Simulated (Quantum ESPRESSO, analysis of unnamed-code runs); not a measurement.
**AlClO (Pmmn):H_i (+1), modes by finite differences (Quantum ESPRESSO)**

Aim: the highest vibrational modes at H_i in AlClO (Pmmn), charge +1, from forces under small displacements. Model: a cell of 48 host atoms with 1 H put in.

Main program and level: Quantum ESPRESSO 7.5; Quantum ESPRESSO plane-wave DFT, PBEsol, PseudoDojo 0.4.1 SR PBEsol standard potentials; relaxation and finite-displacement force constants of a defect supercell.

## Step 1: The structure

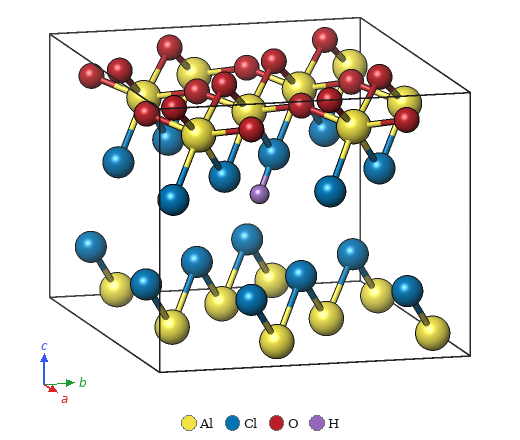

The starting structure, seen slightly off an axis (aluminium yellow, chlorine blue, oxygen red, hydrogen purple).

The cell holds 49 atoms: 16 Al, 16 Cl, 16 O and 1 H. Cell: a = 9.602 Å, b = 9.602 Å, c = 8.229 Å, α = 90.0°, β = 90.0°, γ = 81.5°. It derives from AlClO. Nearest the centre at fractional (0.571, 0.429, 0.566): H49 at 0.03 Å, Cl41 at 1.39 Å, Cl30 at 2.49 Å, Al25 at 2.85 Å, Cl44 at 2.89 Å, Cl31 at 2.90 Å, Al14 at 3.69 Å, O33 at 3.70 Å. The cell carries charge +1.

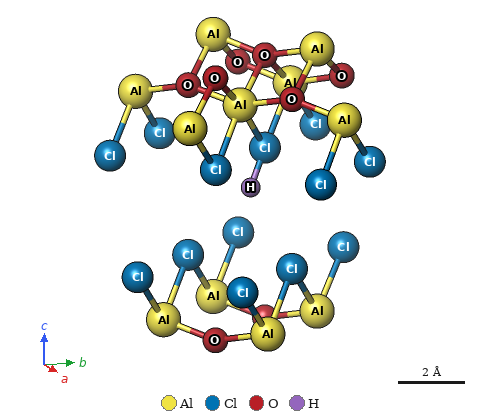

The atoms within 5 Å of the centre.

The host's cell was relaxed beforehand at this level; the supercell's shortest repeat is 8.2 Å, and it is sampled at the zone centre.

## Step 2: Relaxation

Harmonic modes want a structure without forces; the start is slightly displaced and has no symmetry.

The input, pw.in:

```
&CONTROL
  calculation = 'relax'
  prefix = 'pwscf'
  outdir = './tmp'
  pseudo_dir = './pseudo'
  tprnfor = .true.
  disk_io = 'low'
  nstep = 90
  forc_conv_thr = 0.00047
  etot_conv_thr = 0.0001
/
&SYSTEM
  ibrav = 0
  nat = 49
  ntyp = 4
  ecutwfc = 84
  nbnd = 136
  occupations = 'smearing'
  smearing = 'fd'
  degauss = 0.00073499
  tot_charge = 1
  nosym = .true.
/
&ELECTRONS
  conv_thr = 5d-08
  electron_maxstep = 100
  mixing_beta = 0.5
/
&IONS
  ion_dynamics = 'bfgs'
/
ATOMIC_SPECIES
Al    26.9815 Al.upf
Cl    35.4500 Cl.upf
O     15.9990 O.upf
H      1.0080 H.upf
CELL_PARAMETERS angstrom
   6.2702071238    7.2720230774    0.0000000000
  -6.2702071238    7.2720230774    0.0000000000
   0.0000000000    0.0000000000    8.2288655865
ATOMIC_POSITIONS crystal
Al     0.1253095826    0.3753066397    0.8997135186
Al     0.3734658093    0.1255963414    0.8984056068
Al     0.1264541705    0.1263102911    0.0988895494
Al     0.3747630282    0.3762473689    0.1004373208
Cl    -0.0008335487   -0.0010857275    0.6963837411
Cl     0.2494453194    0.2477819696    0.6956028972
Cl    -0.0036040793    0.2509441502    0.3002057277
Cl     0.2484116190   -0.0010259806    0.3040574118
O     -0.0000052961    0.2496197137    0.9484574869
O      0.2493056303    0.0005943268    0.9532517116
O     -0.0023229763    0.0013375147    0.0451711389
O      0.2501266809    0.2520616343    0.0454828181
Al     0.1258732151    0.8759510156    0.8991494143
Al     0.3749803168    0.6252475375    0.9003294959
Al     0.1236131978    0.6265438566    0.1022637021
Al     0.3740357338    0.8777369146    0.1000043335
Cl     0.0012958456    0.5028304131    0.6978265491
Cl     0.2486423436    0.7515113610    0.6974882823
Cl     0.0004785109    0.7509301279    0.3034416860
Cl     0.2522817367    0.5006855034    0.3023313053
O     -0.0002348515    0.7492791871    0.9532771575
O      0.2479824951    0.5008225796    0.9526875300
O      0.0022561654    0.5001060837    0.0445422393
O      0.2497166860    0.7516176815    0.0433229485
Al     0.6243456505    0.3754536758    0.9025045828
Al     0.8754871471    0.1238379099    0.8995413721
Al     0.6262720249    0.1268705587    0.0990065429
Al     0.8750004006    0.3757268847    0.0995666222
Cl     0.4986150289   -0.0009130149    0.6964160609
Cl     0.7506721037    0.2517332677    0.6976275462
Cl     0.5006604557    0.2507182136    0.3029434055
Cl     0.7512529139   -0.0012640516    0.3046263566
O      0.4988134688    0.2519016281    0.9499678207
O      0.7472514542    0.0021205014    0.9514047317
O      0.5025113584    0.0021189005    0.0454387260
O      0.7494655240    0.2509581627    0.0478535239
Al     0.6245766087    0.8749986189    0.9014937169
Al     0.8745557971    0.6233120400    0.9000688954
Al     0.6239546652    0.6238702497    0.1002604169
Al     0.8749763110    0.8770287707    0.1001381160
Cl     0.4994972654    0.4992836206    0.6962208547
Cl     0.7464435533    0.7512226928    0.6970984659
Cl     0.4983271009    0.7534191983    0.3003800626
Cl     0.7500331564    0.4982228371    0.3049829223
O      0.4985716205    0.7482583505    0.9553221788
O      0.7516566052    0.4982076590    0.9525458574
O      0.4988030547    0.4991854989    0.0489573944
O      0.7492978340    0.7505965756    0.0455087724
H      0.5687913518    0.4285730849    0.5683344507
K_POINTS gamma
```

On the command line:

```console
$ OMP_NUM_THREADS=1 mpirun -n 4 pw.x -in pw.in > pw.out
```

The log of the run:

```text
[shortened: banners, details of potentials and solvers, and blank lines are left out]
     gamma-point specific algorithms are used
     bravais-lattice index     =            0
     lattice parameter (alat)  =      18.1451  a.u.
     unit-cell volume          =    5064.1166 (a.u.)^3
     number of atoms/cell      =           49
     number of atomic types    =            4
     number of electrons       =       256.00
     number of Kohn-Sham states=          136
     kinetic-energy cutoff     =      84.0000  Ry
     charge density cutoff     =     336.0000  Ry
     scf convergence threshold =      5.0E-08
     mixing beta               =       0.5000
     number of iterations used =            8  plain     mixing
     energy convergence thresh.=      1.0E-04
     force convergence thresh. =      4.7E-04
     Exchange-correlation= PBESOL
                           (   1   4  10   8   0   0   0)
     nstep                     =           90
     crystal axes: (cart. coord. in units of alat)
               a(1) = (   0.653013   0.757347   0.000000 )
               a(2) = (  -0.653013   0.757347   0.000000 )
               a(3) = (   0.000000   0.000000   0.856998 )
     PseudoPot. # 1 for Al read from file:
     Al.upf
     Pseudo is Norm-conserving + core correction, Zval =  3.0
     PseudoPot. # 2 for Cl read from file:
     Cl.upf
     Pseudo is Norm-conserving + core correction, Zval =  7.0
     PseudoPot. # 3 for O  read from file:
     O.upf
     Pseudo is Norm-conserving + core correction, Zval =  6.0
     PseudoPot. # 4 for H  read from file:
     H.upf
     Pseudo is Norm-conserving, Zval =  1.0
     atomic species   valence    mass     pseudopotential
     Al                3.00    26.98150     Al( 1.00)
     Cl                7.00    35.45000     Cl( 1.00)
     O                 6.00    15.99900     O ( 1.00)
     H                 1.00     1.00800     H ( 1.00)
     No symmetry found
     site n.     atom                  positions (alat units)
         1        Al     tau(   1) = (  -0.1632512   0.3791402   0.7710524  )
         2        Al     tau(   2) = (   0.1618619   0.3779632   0.7699315  )
         3        Al     tau(   3) = (   0.0000940   0.1914304   0.0847481  )
         4        Al     tau(   4) = (  -0.0009693   0.5687755   0.0860746  )
[...]
number of k points=     1  Fermi-Dirac smearing, width (Ry)=  0.0007
                       cart. coord. in units 2pi/alat
        k(    1) = (   0.0000000   0.0000000   0.0000000), wk =   2.0000000
     Dense  grid:   263280 G-vectors     FFT dimensions: ( 108, 108,  96)
     starting charge     256.9624, renormalised to     256.0000
     Self-consistent Calculation
     iteration #  1     ecut=    84.00 Ry     beta= 0.50
     total energy              =   -1129.98714808 Ry
     estimated scf accuracy    <       7.71179305 Ry
     iteration #  2     ecut=    84.00 Ry     beta= 0.50
     total energy              =   -1132.30498467 Ry
     estimated scf accuracy    <       1.35611519 Ry
     iteration #  3     ecut=    84.00 Ry     beta= 0.50
     total energy              =   -1132.48885997 Ry
     estimated scf accuracy    <       0.09047042 Ry
[...]
[... 562 further cycles ...]
[...]
estimated scf accuracy    <       0.00000008 Ry
     iteration #  4     ecut=    84.00 Ry     beta= 0.50
     total energy              =   -1132.62605711 Ry
     estimated scf accuracy    <          6.4E-09 Ry
     iteration #  5     ecut=    84.00 Ry     beta= 0.50
     total energy              =   -1132.62605711 Ry
     estimated scf accuracy    <          6.4E-10 Ry
     iteration #  6     ecut=    84.00 Ry     beta= 0.50
     End of self-consistent calculation
          k = 0.0000 0.0000 0.0000 ( 32942 PWs)   bands (ev):
   -15.7551 -15.0190 -15.0090 -14.9852 -14.9846 -14.4764 -14.4099 -14.2847
   -14.2235 -14.0795 -14.0125 -13.5942 -13.5778 -13.5605 -13.5383 -13.0338
   -11.7890 -10.9964 -10.5321 -10.3846 -10.3677 -10.2722 -10.2033 -10.1693
   -10.1176 -10.1005 -10.0977 -10.0694  -9.8949  -9.7741  -9.7597  -9.6110
[...]
the Fermi energy is     3.9698 ev
!    total energy              =   -1132.62605711 Ry
     estimated scf accuracy    <          5.7E-11 Ry
     smearing contrib. (-TS)   =       0.00000000 Ry
     internal energy E=F+TS    =   -1132.62605711 Ry
     The total energy is F=E-TS. E is the sum of the following terms:
     one-electron contribution =    -624.32538131 Ry
     hartree contribution      =     444.86202121 Ry
     xc contribution           =    -312.90709680 Ry
     ewald contribution        =    -640.25560020 Ry
     convergence has been achieved in   6 iterations
     Forces acting on atoms (cartesian axes, Ry/au):
     atom    1 type  1   force =    -0.00011385   -0.00004892    0.00024465
     atom    2 type  1   force =     0.00026122   -0.00014052    0.00006787
     atom    3 type  1   force =    -0.00001581    0.00012166    0.00001809
     atom    4 type  1   force =    -0.00006959   -0.00015647   -0.00010946
[...]
Total force =     0.001753     Total SCF correction =     0.000016
     Energy error            =      6.4E-06 Ry
     Gradient error          =      5.0E-04 Ry/Bohr
     number of scf cycles    =  87
     number of bfgs steps    =  86
     energy             old  =   -1132.6260506939 Ry
     energy             new  =   -1132.6260571092 Ry
     CASE: energy            _new < energy            _old
     new trust radius        =       0.0024279577 bohr
     new conv_thr            =       0.0000000005 Ry
ATOMIC_POSITIONS (crystal)
Al               0.1247785985        0.3808643304        0.9027542831
Al               0.3829243462        0.1228341743        0.9028625700
Al               0.1286873528        0.1266434384        0.0969417926
Al               0.3784478469        0.3764793353        0.0966763706
[...]
Self-consistent Calculation
     iteration #  1     ecut=    84.00 Ry     beta= 0.50
     total energy              =   -1132.62606193 Ry
     estimated scf accuracy    <       0.00000205 Ry
     iteration #  2     ecut=    84.00 Ry     beta= 0.50
     total energy              =   -1132.62606218 Ry
     estimated scf accuracy    <       0.00000023 Ry
     iteration #  3     ecut=    84.00 Ry     beta= 0.50
     total energy              =   -1132.62606220 Ry
     estimated scf accuracy    <       0.00000003 Ry
     iteration #  4     ecut=    84.00 Ry     beta= 0.50
     total energy              =   -1132.62606221 Ry
     estimated scf accuracy    <          3.3E-09 Ry
     iteration #  5     ecut=    84.00 Ry     beta= 0.50
     End of self-consistent calculation
          k = 0.0000 0.0000 0.0000 ( 32942 PWs)   bands (ev):
   -15.7548 -15.0184 -15.0090 -14.9845 -14.9844 -14.4760 -14.4095 -14.2844
   -14.2231 -14.0793 -14.0121 -13.5936 -13.5772 -13.5605 -13.5380 -13.0334
   -11.7864 -10.9962 -10.5318 -10.3847 -10.3677 -10.2725 -10.2028 -10.1689
   -10.1177 -10.1004 -10.0971 -10.0696  -9.8953  -9.7741  -9.7598  -9.6110
[...]
the Fermi energy is     3.9699 ev
!    total energy              =   -1132.62606221 Ry
     estimated scf accuracy    <          3.3E-10 Ry
     smearing contrib. (-TS)   =       0.00000000 Ry
     internal energy E=F+TS    =   -1132.62606221 Ry
     The total energy is F=E-TS. E is the sum of the following terms:
     one-electron contribution =    -624.21556105 Ry
     hartree contribution      =     444.80860120 Ry
     xc contribution           =    -312.90569321 Ry
     ewald contribution        =    -640.31340914 Ry
     convergence has been achieved in   5 iterations
     Forces acting on atoms (cartesian axes, Ry/au):
     atom    1 type  1   force =    -0.00016807   -0.00000560    0.00016430
     atom    2 type  1   force =     0.00014843   -0.00005377    0.00005144
     atom    3 type  1   force =    -0.00002278    0.00011942   -0.00008631
     atom    4 type  1   force =    -0.00007746   -0.00013368    0.00001806
[...]
Total force =     0.001452     Total SCF correction =     0.000035
     Energy error            =      5.1E-06 Ry
     Gradient error          =      3.9E-04 Ry/Bohr
     bfgs converged in  88 scf cycles and  87 bfgs steps
     (criteria: energy <  1.0E-04 Ry, force <  4.7E-04 Ry/Bohr)
     End of BFGS Geometry Optimization
     Final energy             =   -1132.6260622084 Ry
Begin final coordinates
ATOMIC_POSITIONS (crystal)
Al               0.1247785985        0.3808643304        0.9027542831
Al               0.3829243462        0.1228341743        0.9028625700
Al               0.1286873528        0.1266434384        0.0969417926
Al               0.3784478469        0.3764793353        0.0966763706
[...]
End final coordinates
   JOB DONE.
```

Run time: 42 min. Hardware: 4 MPI ranks of Arm Neoverse V1, shared host; peak memory 1.2 GiB.

The steps of the relaxation (22 of 88):

| step | energy less that of the first step (eV) |
| --- | --- |
| 0 | 0.0000 |
| 4 | -0.9102 |
| 8 | -1.0388 |
| 12 | -1.0873 |
| 17 | -1.0989 |
| 21 | -1.1004 |
| 25 | -1.1011 |
| 29 | -1.1020 |
| 33 | -1.1052 |
| 37 | -1.1304 |
| 41 | -1.1718 |
| 46 | -1.2248 |
| 50 | -1.2841 |
| 54 | -1.3415 |
| 58 | -1.3837 |
| 62 | -1.4222 |
| 66 | -1.4649 |
| 70 | -1.5304 |
| 75 | -1.5521 |
| 79 | -1.5573 |
| 83 | -1.5594 |
| 87 | -1.5599 |

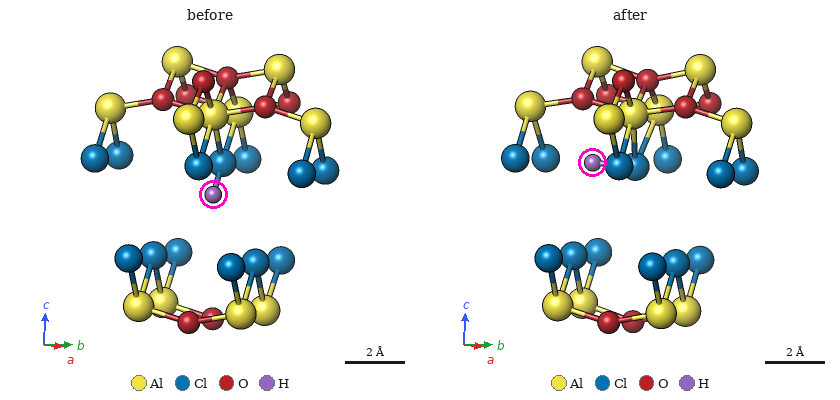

Before and after: the atoms that start within 5 Å of the centre. H49, which moves most, is ringed if it is among them.

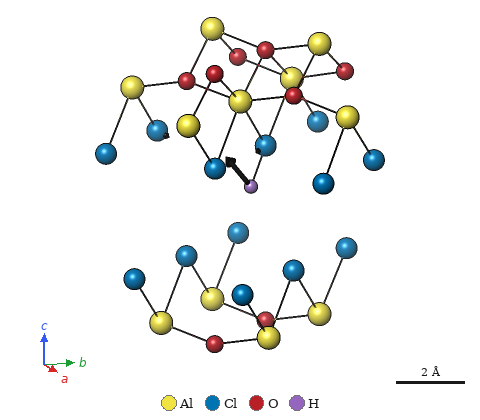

Displacements in the relaxation near the centre, scaled; the longest in the cell stands for 2.11 Å.

The atoms that moved most (Å):

| atom | dx | dy | dz | length |
| --- | --- | --- | --- | --- |
| H49 | -0.866 | -1.702 | 0.908 | 2.114 |
| Cl6 | 0.003 | 0.274 | -0.104 | 0.293 |
| Cl41 | 0.014 | -0.209 | -0.165 | 0.267 |
| O47 | 0.014 | 0.045 | -0.108 | 0.118 |
| Al2 | 0.077 | 0.049 | 0.037 | 0.098 |
| Al25 | 0.087 | 0.034 | 0.022 | 0.096 |
| Cl7 | 0.049 | 0.080 | 0.009 | 0.094 |
| Cl5 | 0.013 | 0.077 | -0.036 | 0.086 |

First to last step the energy falls by 1.560 eV; the largest move, 2.11 Å, is that of H49.

## Step 3: Displaced atoms

Forces at +u and −u give one row of force constants by a central difference; the threshold is tighter, since small differences of forces are read.

5 atoms, the light atom and those nearest to it (Cl6, O22, O33, Cl41 and H49) are moved by ±0.015 Å along x, y and z, one at a time: 30 runs. The first:

The input, pw.in:

```
&CONTROL
  calculation = 'scf'
  prefix = 'pwscf'
  outdir = './tmp'
  pseudo_dir = './pseudo'
  tprnfor = .true.
  disk_io = 'low'
/
&SYSTEM
  ibrav = 0
  nat = 49
  ntyp = 4
  ecutwfc = 84
  nbnd = 136
  occupations = 'smearing'
  smearing = 'fd'
  degauss = 0.00073499
  tot_charge = 1
  nosym = .true.
/
&ELECTRONS
  conv_thr = 1d-09
  electron_maxstep = 100
  mixing_beta = 0.5
  startingpot = 'file'
  startingwfc = 'file'
/
ATOMIC_SPECIES
Al    26.9815 Al.upf
Cl    35.4500 Cl.upf
O     15.9990 O.upf
H      1.0080 H.upf
CELL_PARAMETERS angstrom
   6.2702071238    7.2720230774    0.0000000000
  -6.2702071238    7.2720230774    0.0000000000
   0.0000000000    0.0000000000    8.2288655865
ATOMIC_POSITIONS crystal
Al     0.1247785985    0.3808643304    0.9027542831
Al     0.3829243462    0.1228341743    0.9028625700
[... 22 atom lines left out ...]
Al     0.6336607595    0.3708313904    0.9051417628
[... 4 atom lines left out ...]
Cl     0.7532243209    0.2543880192    0.6953147621
Cl     0.5035856323    0.2523875011    0.3001968591
[... 9 atom lines left out ...]
Cl     0.4862020844    0.4837775026    0.6761484810
[... 2 atom lines left out ...]
Cl     0.7511926445    0.5007617491    0.3004426294
[... 4 atom lines left out ...]
H      0.3827700725    0.3806143386    0.6786212347
K_POINTS gamma
```

The log of the run:

```text
[shortened: banners, details of potentials and solvers, and blank lines are left out]
[banner, memory and clock lines left out]
     gamma-point specific algorithms are used
     bravais-lattice index     =            0
     lattice parameter (alat)  =      18.1451  a.u.
     unit-cell volume          =    5064.1166 (a.u.)^3
     number of atoms/cell      =           49
     number of atomic types    =            4
     number of electrons       =       256.00
     number of Kohn-Sham states=          136
     kinetic-energy cutoff     =      84.0000  Ry
     charge density cutoff     =     336.0000  Ry
     scf convergence threshold =      1.0E-09
     mixing beta               =       0.5000
     number of iterations used =            8  plain     mixing
     Exchange-correlation= PBESOL
                           (   1   4  10   8   0   0   0)
     crystal axes: (cart. coord. in units of alat)
               a(1) = (   0.653013   0.757347   0.000000 )
[...]
The initial density is read from file :
     ./tmp/pwscf.save/charge-density
     Self-consistent Calculation
     iteration #  1     ecut=    84.00 Ry     beta= 0.50
     total energy              =   -1132.62163746 Ry
     estimated scf accuracy    <       0.01599147 Ry
     iteration #  2     ecut=    84.00 Ry     beta= 0.50
[...]
total energy              =   -1132.62600526 Ry
     estimated scf accuracy    <          7.8E-09 Ry
     iteration #  9     ecut=    84.00 Ry     beta= 0.50
[...]
k = 0.0000 0.0000 0.0000 ( 32942 PWs)   bands (ev):
   -15.7548 -15.0185 -15.0090 -14.9847 -14.9842 -14.4760 -14.4095 -14.2844
[...]
the Fermi energy is     3.9700 ev
!    total energy              =   -1132.62600526 Ry
     estimated scf accuracy    <          4.8E-10 Ry
[...]
convergence has been achieved in   9 iterations
     Forces acting on atoms (cartesian axes, Ry/au):
     atom    1 type  1   force =     0.00023329   -0.00011013    0.00005145
[...]
Total force =     0.004673     Total SCF correction =     0.000071
```

The job ended after 34 s (4 MPI ranks; peak memory 1.2 GiB).

Force on H49 when it is itself moved (eV/Å):

| move | Fx | Fy | Fz |
| --- | --- | --- | --- |
| −x | 0.0368 | -0.0089 | -0.0061 |
| +x | -0.0339 | -0.0090 | -0.0062 |
| −y | 0.0014 | 0.0504 | -0.0059 |
| +y | 0.0014 | -0.0766 | -0.0064 |
| −z | 0.0014 | -0.0087 | 0.0322 |
| +z | 0.0014 | -0.0092 | -0.0447 |

The 30 runs took 16 min together.

## Step 4: The modes

The force constants among the moved atoms are symmetrised, corrected on the diagonal by the sum over all atoms, weighted by the masses and diagonalised.

Frequencies (cm⁻¹): 100, 165, 192, 210, 210, 294, 412, 434, 435, 459, 685, 692, 804, 838, 1093.

The highest, neighbours within 1.3 cm⁻¹ together:

| mode (cm⁻¹) | modes | mostly on | share |
| --- | --- | --- | --- |
| 1093 | 1 | H49 | 0.95 |
| 838 | 1 | H49 | 0.98 |
| 804 | 1 | H49 | 0.98 |
| 692 | 1 | 2 O atoms | 0.99 |
| 685 | 1 | 2 O atoms | 1.00 |
| 459 | 1 | 2 O atoms | 1.00 |
| 435 | 1 | 2 O atoms | 1.00 |
| 434 | 1 | 2 O atoms | 0.99 |

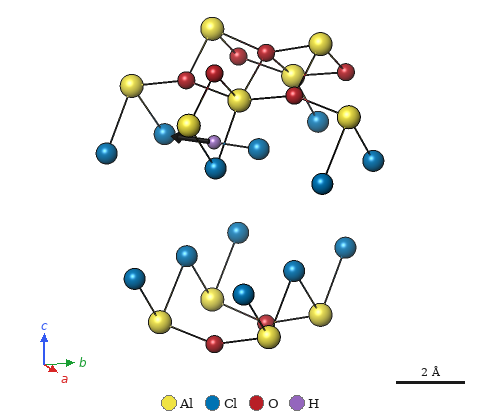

Displacements in the mode at 1093 cm⁻¹; arrows are exaggerated.

With one mass changed (modes that lie mostly on that atom and can be followed):

| atom | new mass (u) | mode (cm⁻¹) | with the new mass (cm⁻¹) | old over new |
| --- | --- | --- | --- | --- |
| H49 | 2.014 | 1093 | 797 | 1.372 |
| H49 | 2.014 | 838 | 599 | 1.400 |
| H49 | 2.014 | 804 | 574 | 1.401 |

## Step 5: What came out

```yaml
atoms_displaced: 5
highest_modes: 1093, 838, 804, 692 cm⁻¹
highest_mode_lies_on: H49, share 0.95
```

What this shows: The highest mode lies at 1093 cm⁻¹, with a share of 0.95 on H49. In the relaxed cell the nearest neighbours of H49 are Cl41 at 1.50 Å, Cl6 at 1.66 Å and O33 at 2.74 Å. A mass of 2.01 u on H49 moves the 1093 cm⁻¹ mode to 797 cm⁻¹, a ratio of 1.372 against 1.414 for the atom alone on a fixed wall. The host's spectrum isn't part of this session; modes inside it are discrete here only because the other atoms are held. The runs told in this session's steps took 57 min of wall time together, on 4 MPI ranks. Limits: harmonic modes at zero temperature, one cell at the zone centre, and PBEsol's own bond lengths, which move frequencies by a few per cent; hydrogen in a bridge or a short hydrogen bond is strongly anharmonic, and modes on the outer displaced atoms depend on the cut.

[Logs are printed without paths, hosts, clocks, repeated set-up lines and the standing remarks that a program may print on its own settings, such as how far it seeks lower states.]

[Hosts, paths, dates, database ids (printed as entryN), source tags and the programs' standing remarks are cut or masked in the printed files.]
